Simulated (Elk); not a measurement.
# InP (F-43m): optical spectra by all-electron TDDFT kernels and BSE, part 2 of 2

Wanted: ε₂ and ε(0) of InP (F-43m) at five levels, with cost.

Elk 11.2.3 (patched build); PBE with a scissors shift, linear response and BSE, all-electron APW+lo. Known limits of the many-body steps: not at the basis limit; coarse k mesh; bindings not settled in the k mesh.

So far. Step 7 (Bootstrap kernel): ε(0) = 12.04, tallest peak 29.4 at 5.27 eV. Step 8 (Adiabatic LDA kernel): ε(0) = 11.37, tallest peak 30.9 at 5.32 eV.

**10. BSE**

Level of this step: Bethe-Salpeter equation on PBE with a scissors shift with spin-orbit coupling, all-electron APW+lo (Elk).

Light makes an electron and a hole together. The Bethe-Salpeter equation adds their screened attraction and their exchange, in a window of bands around the gap.

File elk.in:

```
tasks
  185
  186
  187

xctype
  20

rgkmax
  8.5

gmaxvr
  18.0

lmaxapw
  10

lmaxo
  8

nxlo
  2

lorbcnd
  .true.

autolinengy
  .true.

tshift
  .false.

spinorb
  .true.

ngridk
  4 4 4

vkloff
  0.05 0.15 0.25

nempty
  10

swidth
  0.00551

scissor
  0.03665

gmaxrf
  2.5

wplot
  213 100 0
  0.0 0.3927

optcomp
  1 1
  2 2
  3 3

nvbse
  6

ncbse
  6

sppath
  './'

avec
  -0.0000000000 5.5451178538 5.5451178538
  5.5451178538 -0.0000000000 5.5451178538
  5.5451178538 5.5451178538 -0.0000000000

atoms
  2
  'In.in'
  1
  0.0000000000 0.0000000000 0.0000000000
  'P.in'
  1
  0.2500000000 0.2500000000 0.2500000000
```

Started as:

```sh
> OMP_NUM_THREADS=16 elk > log
```

Numbers of over 12 decimals in the logs are rounded to 6 here.

The log of the run:

```text
┌─────────────────────────────────┐
│ Elk code version 11.2.3 started │
└─────────────────────────────────┘

Info(readinput): the functional depends on the density's gradient
 muffin-tin radial points multiplied by    2.00000
 (not where nrmtscf is given)

┌────────────────────┐
│ Current task : 185 │
└────────────────────┘

Warning(chksvso): spin-orbit splittings by the second variation are low [figures from our tests cut]: local-orbitals by j (lorbdm 7 and 8, zora) mend levels alone
Info(checkmt): changed muffin-tin radius of species 1 (In) from   2.6000 to   2.5741
Info(checkmt): changed muffin-tin radius of species 2 (P) from   2.2000 to   2.1781

Warning(init1): few empty states an atom for a second variation :    10.00000000
 they are its basis, with spin, DFT+U, afieldc (12 by default), in Hartree-Fock and RDMFT; 30 and more for pressures

Info(writehmlbse): setting up BSE Hamiltonian matrix
Info(hmlxbse): 1 of 64 k-points
Info(hmlxbse): 6 of 64 k-points
[... further progress lines ...]

Info(writehmlbse): BSE Hamiltonian matrix written to HMLBSE.OUT

┌────────────────────┐
│ Current task : 186 │
└────────────────────┘

Warning(chksvso): spin-orbit splittings by the second variation are low [figures from our tests cut]: local-orbitals by j (lorbdm 7 and 8, zora) mend levels alone

Warning(init1): few empty states an atom for a second variation :    10.00000000
 they are its basis, with spin, DFT+U, afieldc (12 by default), in Hartree-Fock and RDMFT; 30 and more for pressures
Info(writeevbse): diagonalising the BSE Hamiltonian matrix

Info(writeevbse):
 BSE eigenvectors and eigenvalues written to EVBSE.OUT
 BSE eigenvalues written to EIGVAL_BSE.OUT

┌────────────────────┐
│ Current task : 187 │
└────────────────────┘

Warning(chksvso): spin-orbit splittings by the second variation are low [figures from our tests cut]: local-orbitals by j (lorbdm 7 and 8, zora) mend levels alone

Warning(init1): few empty states an atom for a second variation :    10.00000000
 they are its basis, with spin, DFT+U, afieldc (12 by default), in Hartree-Fock and RDMFT; 30 and more for pressures

Info(dielectric_bse):
 dielectric tensor written to EPSILON_BSE_ij.OUT
 for components
  i = 1, j = 1
  i = 2, j = 2
  i = 3, j = 3

┌──────────────────┐
│ Elk code stopped │
└──────────────────┘
```

It took 84 s on 16 threads of Arm Neoverse V2, shared host; peak memory 0.76 GiB; 15 min of CPU time.

ε(0) = 12.94, tallest peak 33.0 at 3.16 eV; lowest state 1.896 eV.

The ε₂, BSE has structure finer than the step of the table below, so its rows give means over 0.5 eV, whole bins alone (the curve runs from 0 to 10.6 eV). Peaks (eV: height): 1.96: 15.5, 3.16: 33.0, 4.77: 28.9.

Broadening 0.15 eV; scissors 1.00 eV from TB09; shifted mesh; transition window only; mean of xx, yy and zz. Limits: finite bands, cutoff and mesh; coarse k mesh; exciton not shown settled in the k mesh. ε₂, BSE against photon energy; means over each step:

| photon energy (eV) | ε₂, BSE |
| --- | --- |
| 0.5 | 0.214 |
| 1.0 | 0.600 |
| 1.5 | 2.45 |
| 2.0 | 10.5 |
| 2.5 | 4.99 |
| 3.0 | 21.4 |
| 3.5 | 19.5 |
| 4.0 | 5.47 |
| 4.5 | 17.9 |
| 5.0 | 22.0 |
| 5.5 | 6.72 |
| 6.0 | 4.57 |
| 6.5 | 5.64 |
| 7.0 | 4.12 |
| 7.5 | 3.05 |
| 8.0 | 2.68 |
| 8.5 | 2.68 |
| 9.0 | 1.77 |
| 9.5 | 1.22 |
| 10.0 | 0.794 |

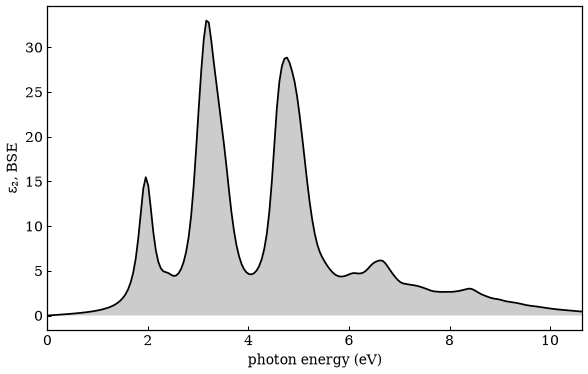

ε₂, BSE, plotted against photon energy.

**11. BSE, no direct term**

elk.in, as its differences from that of step 10:

```diff
@@ -68,2 +68,5 @@
 
+hdbse
+  .false.
+
 sppath
```

Started as:

```sh
> OMP_NUM_THREADS=16 elk > log
```

The log of the run:

```text
┌─────────────────────────────────┐
│ Elk code version 11.2.3 started │
└─────────────────────────────────┘

Info(readinput): the functional depends on the density's gradient
 muffin-tin radial points multiplied by    2.00000
 (not where nrmtscf is given)

┌────────────────────┐
│ Current task : 185 │
└────────────────────┘

Warning(chksvso): spin-orbit splittings by the second variation are low [figures from our tests cut]: local-orbitals by j (lorbdm 7 and 8, zora) mend levels alone
Info(checkmt): changed muffin-tin radius of species 1 (In) from   2.6000 to   2.5741
[...]
BSE eigenvalues written to EIGVAL_BSE.OUT

┌────────────────────┐
│ Current task : 187 │
└────────────────────┘

Warning(chksvso): spin-orbit splittings by the second variation are low [figures from our tests cut]: local-orbitals by j (lorbdm 7 and 8, zora) mend levels alone

Warning(init1): few empty states an atom for a second variation :    10.00000000
 they are its basis, with spin, DFT+U, afieldc (12 by default), in Hartree-Fock and RDMFT; 30 and more for pressures

Info(dielectric_bse):
 dielectric tensor written to EPSILON_BSE_ij.OUT
 for components
  i = 1, j = 1
  i = 2, j = 2
  i = 3, j = 3

┌──────────────────┐
│ Elk code stopped │
└──────────────────┘
```

Run time: 50 s. Hardware: 16 threads; peak memory 0.76 GiB; 5.9 min of CPU time.

ε(0) = 10.79, tallest peak 30.3 at 5.37 eV; lowest state 2.139 eV.

**12. BSE, fewer transitions**

elk.in, as its differences from that of step 11:

```diff
@@ -63,9 +63,6 @@
 nvbse
-  6
+  4
 
 ncbse
-  6
-
-hdbse
-  .false.
+  4
```

Started as:

```sh
> OMP_NUM_THREADS=16 elk > log
```

The log of the run:

```text
┌─────────────────────────────────┐
│ Elk code version 11.2.3 started │
└─────────────────────────────────┘

Info(readinput): the functional depends on the density's gradient
 muffin-tin radial points multiplied by    2.00000
 (not where nrmtscf is given)

┌────────────────────┐
│ Current task : 185 │
└────────────────────┘

Warning(chksvso): spin-orbit splittings by the second variation are low [figures from our tests cut]: local-orbitals by j (lorbdm 7 and 8, zora) mend levels alone
Info(checkmt): changed muffin-tin radius of species 1 (In) from   2.6000 to   2.5741
[...]
BSE eigenvalues written to EIGVAL_BSE.OUT

┌────────────────────┐
│ Current task : 187 │
└────────────────────┘

Warning(chksvso): spin-orbit splittings by the second variation are low [figures from our tests cut]: local-orbitals by j (lorbdm 7 and 8, zora) mend levels alone

Warning(init1): few empty states an atom for a second variation :    10.00000000
 they are its basis, with spin, DFT+U, afieldc (12 by default), in Hartree-Fock and RDMFT; 30 and more for pressures

Info(dielectric_bse):
 dielectric tensor written to EPSILON_BSE_ij.OUT
 for components
  i = 1, j = 1
  i = 2, j = 2
  i = 3, j = 3

┌──────────────────┐
│ Elk code stopped │
└──────────────────┘
```

Wall time 54 s (16 threads); peak memory 0.65 GiB.

ε(0) = 12.09, tallest peak 32.4 at 3.16 eV; lowest state 1.897 eV.

**13. BSE, no conduction bands**

elk.in, as its differences from that of step 12:

```diff
@@ -63,6 +63,6 @@
 nvbse
-  4
+  6
 
 ncbse
-  4
+  0
```

Started as:

```sh
> OMP_NUM_THREADS=16 elk > log
```

The log of the run:

```text
┌─────────────────────────────────┐
│ Elk code version 11.2.3 started │
└─────────────────────────────────┘

Info(readinput): the functional depends on the density's gradient
 muffin-tin radial points multiplied by    2.00000
 (not where nrmtscf is given)

┌────────────────────┐
│ Current task : 185 │
└────────────────────┘

Warning(chksvso): spin-orbit splittings by the second variation are low [figures from our tests cut]: local-orbitals by j (lorbdm 7 and 8, zora) mend levels alone
Info(checkmt): changed muffin-tin radius of species 1 (In) from   2.6000 to   2.5741
Info(checkmt): changed muffin-tin radius of species 2 (P) from   2.2000 to   2.1781

Warning(init1): few empty states an atom for a second variation :    10.00000000
 they are its basis, with spin, DFT+U, afieldc (12 by default), in Hartree-Fock and RDMFT; 30 and more for pressures

Error(genidxbse): invalid number of valence or conduction transition states : 6 0
```

The job ended after 0.56 s (16 threads; peak memory 0.14 GiB).

The run stopped with an error after 0.56 s.

The program's words: Error(genidxbse): invalid number of valence or conduction transition states : 6 0

The fault put into this input: no conduction bands.

**14. The spectra together**

All on the shifted 4×4×4 mesh, broadened by 0.15 eV. Times are wall times on 16 threads of Arm Neoverse V2, shared host, good to a factor of about two. BSE times leave out the screening step.

| level | ε(0) | tallest peak (eV) | height | lowest state (eV) | binding (eV) | time |
| --- | --- | --- | --- | --- | --- | --- |
| independent particles | 11.83 | 5.27 | 34.9 | - | - | 4 s |
| RPA with local fields | 11.21 | 5.32 | 29.6 | - | - | 6.8 s |
| bootstrap kernel | 12.04 | 5.27 | 29.4 | - | - | 6.5 s |
| adiabatic LDA kernel | 11.37 | 5.32 | 30.9 | - | - | 8.2 s |
| BSE | 12.94 | 3.16 | 33.0 | 1.896 | 0.240 | 84 s |
| BSE, no direct term | 10.79 | 5.37 | 30.3 | 2.139 | -0.004 | 50 s |
| BSE, fewer transitions | 12.09 | 3.16 | 32.4 | 1.897 | 0.238 | 54 s |

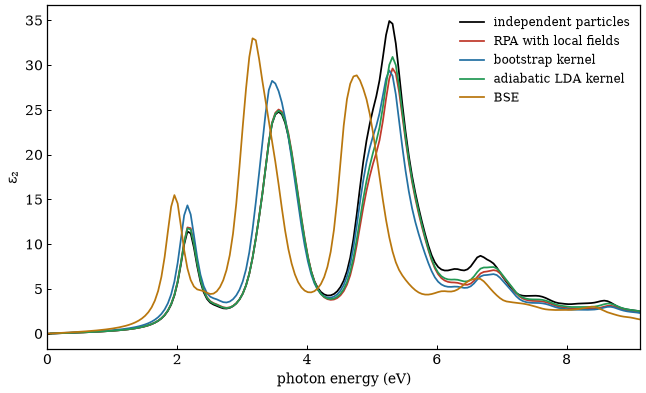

ε₂ at each level.

**15. Summary of results**

```yaml
pbe_gap: 0.69 eV
tb09_gap: 1.69 eV (loop not fully converged; the shift rests on it)
lowest_exciton_bse: 1.90 eV (not settled in the k mesh)
kernel_nearest_to_bse: bootstrap kernel
```

Judged by the weight under ε₂ up to 1 eV above the direct gap, bootstrap kernel comes nearest to BSE (59 % of it); the others hold 48 % (RPA with local fields), 48 % (adiabatic LDA kernel) and 47 % (independent particles). BSE puts the lowest exciton at 1.90 eV, 0.24 eV under the least direct gap on this mesh; one mesh cell's Coulomb term is 0.25 eV, so the binding is not shown settled. Local fields lower ε(0) from 11.83 to 11.21. BSE gives 12.94 from its narrow window of bands, against 10.79 without the direct term. No kernel puts its tallest peak under the direct gap; smaller peaks under it are not judged by this test. The variant «no direct term» moves the lowest state by +0.243 eV. The variant «fewer transitions» moves the lowest state by +0.002 eV. The mesh is coarse, so peak shapes are jagged and only trends between levels carry over. The shifted mesh breaks the symmetry, so axes that should agree can differ.

[Paths, hosts, dates, memory and timing lines, banners, echoed tables and standing remarks are left out of the program output.]

[Logs are printed without paths, hosts, clocks, repeated set-up lines and the standing remarks that a program may print on its own settings, such as how far it seeks lower states.]

[Runs of the session that timed out or met a known fault of the program may be left out.]

[Hosts, paths, dates, database ids (printed as entryN), source tags and the programs' standing remarks are cut or masked in the printed files.]
